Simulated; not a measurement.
# Charge state +1 of Na_Al in AlN (F-43m), part 2 of 2

How does the lattice of AlN (F-43m) respond to Na_Al at charge +1, and which states lie at the filling edge? The model is a cell of 54 host atoms with 1 Al taken out and 1 Na put in.

Plane-wave PAW DFT, r2SCAN; relaxation and single points of a defect supercell at fixed charge in a uniform background.

So far: The structure; Geometry, r2SCAN.

## 2. Geometry, r2SCAN (continued)

Level of this step: plane-wave PAW DFT, r2SCAN; relaxation of all atoms of a defect supercell at fixed charge in a uniform background; PAW set soft_1.

The steps of the relaxation:

```csv
step,energy less that of the first step (eV),largest force component (eV/Å)
1,0.0000,4.3685
2,-3.0130,2.5552
3,-4.2466,0.4944
4,-4.2873,0.1603
5,-4.2770,0.2468
6,-4.2913,0.0085
```

Relaxation step 5 was tried and not accepted.

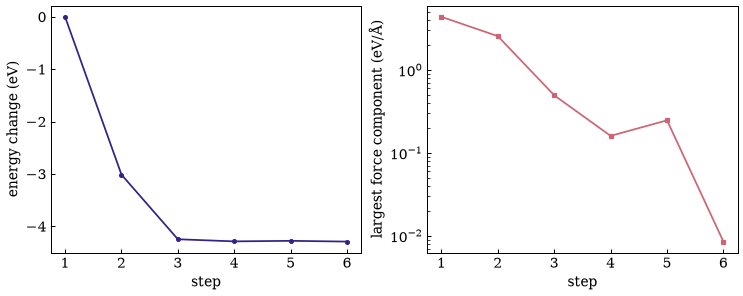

Energy and largest force along the relaxation.

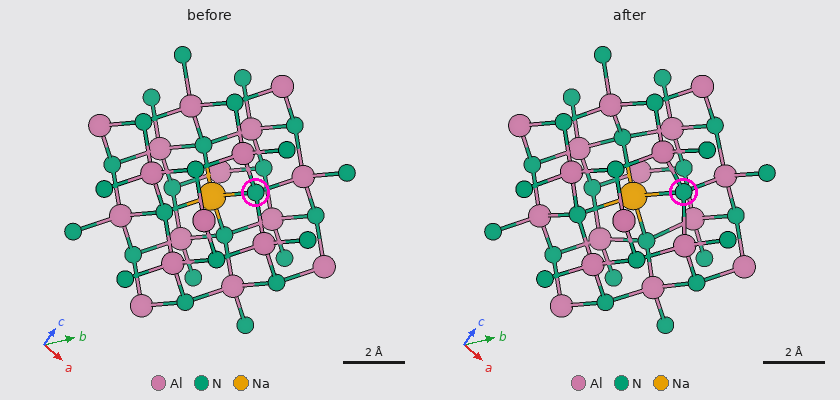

Before and after: the atoms that start within 5 Å of the centre. N36, which moves most, is ringed if it is among them.

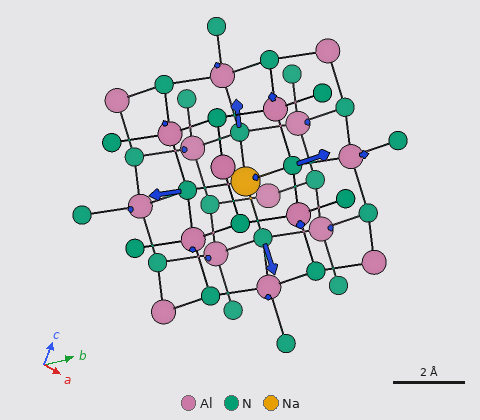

Displacements in the relaxation from the typed sites near the centre, exaggerated, the mean shift taken out; the longest in the cell stands for 0.34 Å.

The atoms that moved most (Å, from the sites as typed, ahead of the random displacement, the mean shift of all atoms taken out):

```csv
atom,dx,dy,dz,length
N36,0.198,0.199,0.199,0.344
N18,0.164,-0.160,-0.160,0.279
N30,-0.159,0.164,-0.159,0.278
N34,-0.158,-0.158,0.163,0.276
Al53,-0.041,0.046,0.046,0.077
Al31,0.046,0.047,-0.040,0.077
Al23,0.046,-0.041,0.046,0.077
Na35,0.029,0.028,0.027,0.049
```

The largest force component ends at 0.0085 eV/Å, within the tolerance of 0.02 eV/Å. The energy fell by 4.29 eV, counted from the randomly displaced start.

Neighbours of Na35 at the end:

```csv
atom,distance (Å)
N18,2.186
N30,2.186
N34,2.187
N36,2.187
Al31,3.115
Al23,3.116
Al53,3.117
Al13,3.128
Al25,3.128
Al5,3.129
Al47,3.130
Al21,3.130
Al51,3.131
Al17,3.169
Al29,3.169
Al33,3.170
```

## 3. Single point

The relaxed structure is kept and the sampling changed to a 2×2×2 shifted mesh. This run also reports how far each state near the gap is spread, and the spin density at the nuclei.

The sampling is now a 2×2×2 shifted mesh.

The input, qp1_M1.point/input.yaml:

```yaml
crystal:
  checkpoint: "../qp1_M1.relax.run"
  host: checkpoint
total_charge: 1
basis:
  ecutwfc: 500
  xc_grid: 2
hamiltonian:
  xc: r2scan
  pseudopotentials: { kind: paw, paw: { folder: soft_1 } }
kpoints:
  mp_grid: { grid: [2, 2, 2], shift: [0.5, 0.5, 0.5] }
magnetization:
  spin_polarized: true
  initial_magnetization: 1
  spin_locking: { lock_magnetization: hard }
scf:
  occupations: { method: fermi_dirac, width: 0.01 }
  max_iter: 60
output:
  forces: true
  eigenvalues: true
  charged_corrections:
    epsilon: 4.64
    static_epsilon: 8.51
    defect_position: [0.333333, 0.666667, 0.666667]
  eigenstates: { localisation: true }
  populations: true
  efg: {}
  band_densities: [{ bands: [v1, v1] }, { bands: [c1, c1] }]
  write_density: true
  write_potential: true
  volumetric_format: npy
  elf: true
checkpoint:
  read: "../qp1_M1.relax.run"
  write: "../qp1_M1.point.run"
  compress: false
  write_wavefunctions: false
  write_every: 100000
```

Run with:

```
dft run input.yaml --threads 4 --pin off --max-ram 7536MiB --backend cpu --events-out ev --progress --plain --runs-dir out
```

Numbers of over 12 decimals in the logs are rounded to 6 here.

What it wrote:

```text
[...]
crystal.checkpoint: the structure is that of <dir>, a `relax` run, at its step 6: its result, under r2scan at a charge of 1 e; 54 atoms read, 0 with a starting moment; crystal.structure_sha256 for this input is
[...]
Crystal: 54 atoms, lattice volume = 563.102 Å³
Basis set: ecut = 500 eV, 14331 PW (Γ), exchange–correlation on 144×144×144 points (8 copies of the dense FFT grid, shifted against one another)
Bands: 165, of which v1, the nominal top of the filled ones, is band 111 counted from 1 (110 counted from 0)
Symmetry: 1 space group operations
[...]
k-points: 4 of 8 (time reversal used)
[...]
Stability of the state it starts from, as read at its close in the collinear treatment: not read, because the mixer in use, unlike msr1, does not test its closes by its own steps (another_mixer); its run was given moments
Starting moments: Σ|m| = 1 μB on 54 of 54 sites; this step starts from the density that it was given
[...]
SCF iter  10: F=-26015.865565 eV  HF=-26015.865565 eV  |F-HF|=7.17e-10  |Δ(HF+E_count)|=   1.17e-8  Δρ=1.21e-6 (↑1.21e-6 ↓1.17e-6)  dr2=1.80e-8  dr2_τ=3.21e-10  dr2_m=4.68e-10  M=1.000 μB ∫|m|=3.004 μB  ethr=2.95e-11  ⟨swp⟩=6.8  Hψ=5973  notcnv=0
SCF 1 converged in 10 iterations: F = -26015.865565 eV  dr2 = 1.80e-8
[...]
this state was not tested for a lower state beside it, because the mixer in use, unlike msr1, does not test its closes by its own steps (another_mixer; see scf.mixing.algorithm and scf.lower_state_search)
SCF converged after 10 iterations
Magnetization: 1.0000 μB (111.0000 up, 110.0000 down)
Absolute magnetization: 3.0134 μB (∫|ρ↑−ρ↓|, with the PAW one-centre terms)
[...]
Per-site moments (μB) at R_I (Å): [(-2.4228165232696702e-5, 0.779177), (0.000530146, 0.777395), (1.4937186690109474e-5, 0.779626), [... 51 left out ...]
Free energy (F): -26015.865565 eV
[...]
Internal energy: -26015.865565 eV  (E = F + TS)
E sigma→0 (E₀):  -26015.865565 eV
Fermi energy:    7.245253 (↑ 7.165243, ↓ 7.245253) eV
[...]
--- Forces (eV/Å), atoms counted from 1 ---
  atom   1  Al     0.03824300     0.03400193     0.03219527
  atom   2  N     -0.04652559    -0.04250709    -0.04744926
  [... 2 atoms left out ...]
  atom   5  Al     0.05821323     0.01036173    -0.06274406
  [... 7 atoms left out ...]
  atom  13  Al     0.05918515    -0.06186680     0.01127671
  [... 3 atoms left out ...]
  atom  17  Al     0.02640479     0.08351114     0.08568653
  atom  18  N     -0.06741149     0.01258507     0.01185734
  [... 6 atoms left out ...]
  atom  25  Al    -0.06091842     0.06160158     0.01069658
  [... 4 atoms left out ...]
  atom  30  N      0.00884011    -0.06785738     0.01279805
  [... 3 atoms left out ...]
  atom  34  N      0.00844705     0.00880636    -0.06500512
  atom  35  Na    -0.02901095    -0.02854725    -0.02758286
  atom  36  N     -0.04761202    -0.05050814    -0.05103127
  [... 10 atoms left out ...]
  atom  47  Al     0.01141652     0.05941821    -0.06273006
  [... 7 atoms left out ...]
  max |Σ_I F_I| component: 3.54e-2 eV/Å
--- PAW observables at the nuclei: V_zz in 10²¹ V/m², potentials from the cell's mean, atoms counted from 1 ---
  [... 8 lines on atoms farther from the defect left out ...]
  atom   5  Al V_zz =    -0.888374   η = 0.9145   by run symmetry: allowed
            electrostatic potential = -1230.958090 V   contact ρ = 10108.257706 e/Å³   contact ρ_s (e/Å³): all electrons -0.130682, valence -0.128430
  [... 14 lines on atoms farther from the defect left out ...]
  atom  13  Al V_zz =    -0.886499   η = 0.9136   by run symmetry: allowed
[...]
atom  17  Al V_zz =    +0.853398   η = 0.8978   by run symmetry: allowed
[...]
atom  18  N  V_zz =    +6.290736   η = 0.0028   by run symmetry: allowed
[...]
atom  25  Al V_zz =    -0.885104   η = 0.9124   by run symmetry: allowed
[...]
atom  30  N  V_zz =    +6.276383   η = 0.0027   by run symmetry: allowed
[...]
atom  34  N  V_zz =    +6.253760   η = 0.0025   by run symmetry: allowed
[...]
atom  35  Na V_zz =    +0.255396   η = 0.0077   by run symmetry: allowed
[...]
atom  36  N  V_zz =    +9.643114   η = 0.0001   by run symmetry: allowed
[...]
atom  47  Al V_zz =    -0.887764   η = 0.9128   by run symmetry: allowed
[...]
--- Charged-cell corrections in eV (Makov–Payne, q = +1.000 e, ε = 4.640 of the electrons, 8.510 with the ions) ---
[...]
E_corr1          = +0.542727  (monopole, q²α_M/2εL)
  F Makov-Payne    = n/a  (the rows are of the electrons' constant alone; dft place-levels tells what screens the charge)
[...]
--- Band table (eV; the first three rows and the last of 8) ---
[...]
[... further k-points left out ...]
--- Löwdin populations: 54 sites ---
  site symbol       q [e]    m [muB]
     0     Al      1.8716    -0.0002
     1      N      6.0386     0.0007
  [... 2 atoms left out ...]
     4     Al      1.8909    -0.0177
  [... 7 atoms left out ...]
    12     Al      1.8910    -0.0177
  [... 3 atoms left out ...]
    16     Al      1.8863    -0.0167
    17      N      5.8951     0.5555
  [... 6 atoms left out ...]
    24     Al      1.8910    -0.0177
  [... 4 atoms left out ...]
    29      N      5.8955     0.5544
  [... 3 atoms left out ...]
    33      N      5.8963     0.5525
    34     Na      8.1884    -0.0098
    35      N      5.7871    -0.7881
  [... 10 atoms left out ...]
    46     Al      1.8909    -0.0177
  [... 7 atoms left out ...]
  spilling = 0.007547 (of n_electrons = 221.000000)
--- Band densities, each state counted as filled ---
  window                                       electrons  max residual (eV)  cut levels
  bands: [v1, v1]                    1.000000 + 1.000000             1.9e-4           1
  bands: [c1, c1]                    1.000000 + 1.000000             2.1e-4           0
```

Wall time 3.4 min (4 threads of Arm Neoverse N1, shared host); peak memory 3 GiB.

Under r2SCAN at a 2×2×2 shifted mesh the largest force component on this structure is 0.10 eV/Å, so it isn't at rest in these settings.

From eigenstates.tsv, first k-point; energies on the run's zero. The participation number counts the atoms that a state is spread over, of 54; bands count from 0.

```csv
spin,band,energy (eV),occupation,participation,largest share on,share
down,104,6.295,1.00,30.4,N32,0.07
down,105,6.295,1.00,30.3,N54,0.07
down,106,6.321,1.00,20.4,N42,0.10
down,107,6.490,1.00,28.0,N2,0.06
down,108,6.490,1.00,27.9,N40,0.06
down,109,6.683,1.00,10.0,N34,0.16
down,110,7.955,0.00,4.3,N34,0.42
down,111,7.958,0.00,4.3,N18,0.38
down,112,11.763,0.00,49.6,Al9,0.03
down,113,11.908,0.00,47.7,Al11,0.03
down,114,11.909,0.00,47.7,Al27,0.03
up,105,6.269,1.00,28.6,N12,0.08
up,106,6.269,1.00,28.6,N28,0.07
up,107,6.393,1.00,23.2,N18,0.11
up,108,6.394,1.00,23.2,N34,0.11
up,109,6.576,1.00,21.3,N18,0.12
up,110,6.576,1.00,21.1,N34,0.12
up,111,7.747,0.00,2.6,N36,0.61
up,112,11.786,0.00,49.5,Al9,0.03
up,113,11.901,0.00,47.7,Al11,0.03
up,114,11.901,0.00,47.7,Al27,0.03
up,115,11.992,0.00,52.8,N36,0.03
```

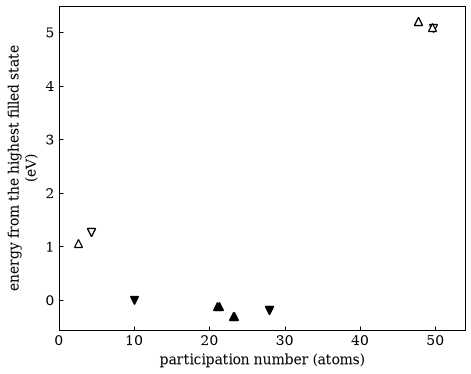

States next to the filling edge at the first k-point: energy against spread. Filled marks are occupied, open marks empty; triangles up and down are the spins.

Under r2SCAN at the first k-point of a 2×2×2 shifted mesh, the highest filled state is spin down, spread over 10 of 54 atoms, and the lowest empty one, 1.06 eV above it, is spin up, spread over 3 of 54 atoms.

Löwdin populations of the atoms near the centre, and their excess over far atoms of the same element, which can also hold differences between inequivalent host sites (the log counts sites from 0):

```csv
atom,distance from the centre (Å),electrons,excess
Na35,0.04,8.188,-
N18,2.17,5.895,-0.135
N30,2.17,5.896,-0.135
N34,2.18,5.896,-0.134
N36,2.23,5.787,-0.243
Al13,3.12,1.891,0.020
Al25,3.12,1.891,0.020
Al5,3.13,1.891,0.020
```

The largest moments in the atoms' spheres: N36 -0.53, N18 0.37, N30 0.37, N34 0.37, N42 0.08, N20 0.08 μB.

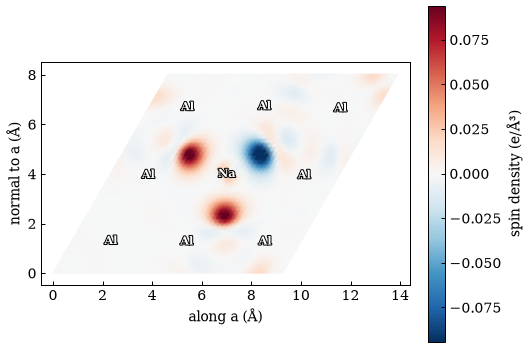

Spin density in the ac plane at fractional y = 0.667, through the centre, with atoms of Al and Na within 0.45 Å of it.

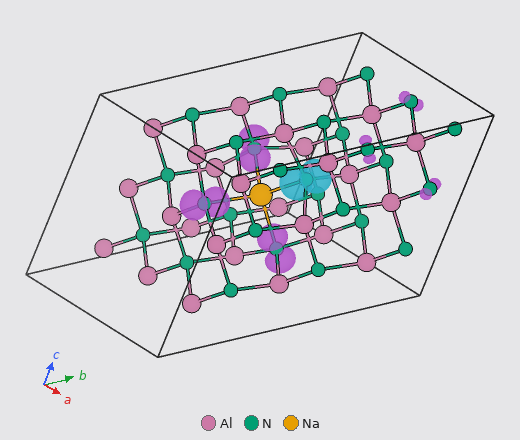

Surfaces of spin density = ±0.13 e/Å³, which hold about 50 % of the integral of its size. The two colours are the two signs.

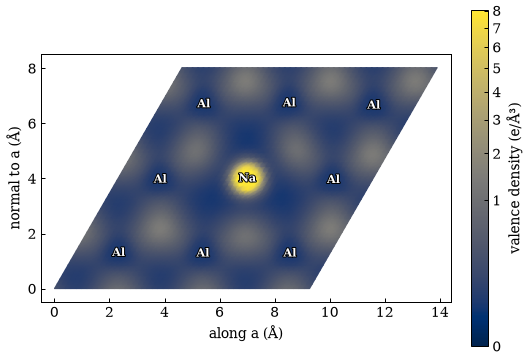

Valence density in the ac plane at fractional y = 0.667, through the centre, with atoms of Al and Na within 0.45 Å of it. It is the smooth field of the valence electrons, not physical close to the nuclei. The colour scale is stretched toward low values.

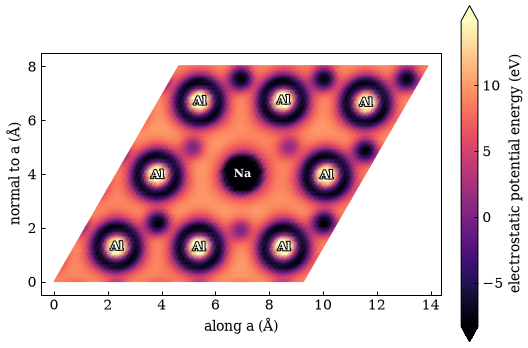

Electrostatic potential energy in the ac plane at fractional y = 0.667, through the centre, with atoms of Al and Na within 0.45 Å of it. With pseudopotentials it is smooth inside the atoms' cores, unlike the true potential.

From the caveats of place-levels on the r2SCAN run of this state at a 2×2×2 shifted mesh, each cut to its opening words:

- charge +1 (1 μB): its alignment with the host at atomic sites is doubtful: the mean over the far sites moves by -0.0693 eV from their farther parts to their nearer, more than [...]
- charge +1 (1 μB): flagged: stability check not made

## 4. Outcome

```yaml
charge: +1
total_moment: 1.00 μB, locked in the input
energy_over_the_lowest_state_of_this_charge_uncorrected: 0.15 eV
energy_gained_in_the_first_finished_relaxation_of_this_state_as_set_up: 4.29 eV, from the randomly displaced start
largest_displacement_from_the_ideal_sites: 0.34 Å
neighbours_of_na35: N 2.19, N 2.19, N 2.19, N 2.19, Al 3.12, Al 3.12, Al 3.12, Al 3.13, Al 3.13, Al 3.13, Al 3.13, Al 3.13, Al 3.13, Al 3.17 Å
correction_by_place_levels_image_charge_and_alignment_r2scan: 0.16 eV
move_of_na35_off_its_site: 0.05 Å
highest_filled_state_at_the_first_k_point: spin down, spread over 10 of 54 atoms
lowest_empty_state_at_the_first_k_point: 1.06 eV above it, spin up, spread over 3 of 54 atoms
largest_moment_in_an_atom_s_sphere: -0.53 μB on N36
```

In words: At charge +1 the cell relaxes by 4.29 eV from its start (a figure that depends in part on that start) in its first finished relaxation; after the last one (r2SCAN) atoms stand up to 0.34 Å from the ideal sites; at the first k-point the highest filled state is spread over 10 of 54 atoms and the lowest empty one lies 1.06 eV above it. place-levels (r2SCAN) holds charge +1 at 3 μB (lowest) and 1 μB (0.15 eV over the lowest), and puts (+1/0) at 0.64 eV above the valence top, with a gap of 3.92 eV. Another run of this charge, with another spin or start, lies 0.15 eV lower under r2SCAN at a 2×2×2 shifted mesh, a margin that sampling or further relaxation can turn. The energy fell by 4.291 eV from the randomly displaced start; against the sites as typed, N36 ends farthest off, by 0.34 Å, once the mean shift is taken out. What this leaves open: r2SCAN makes the gap too small and tends to spread out bound carriers; force components of up to 0.10 eV/Å remain in a run at the final settings.

[Logs are printed without paths, hosts, clocks, repeated set-up lines and the standing remarks that a program may print on its own settings, such as how far it seeks lower states.]

[Hosts, paths, dates, database ids (printed as entryN), source tags and the programs' standing remarks are cut or masked in the printed files.]

[A defect's name tells the site on which it was built; relaxed atoms can leave that site.]

[For some hosts the program warned that the k-mesh of the response run may be too coarse for force constants and the static dielectric constant; such warnings are not shown here.]
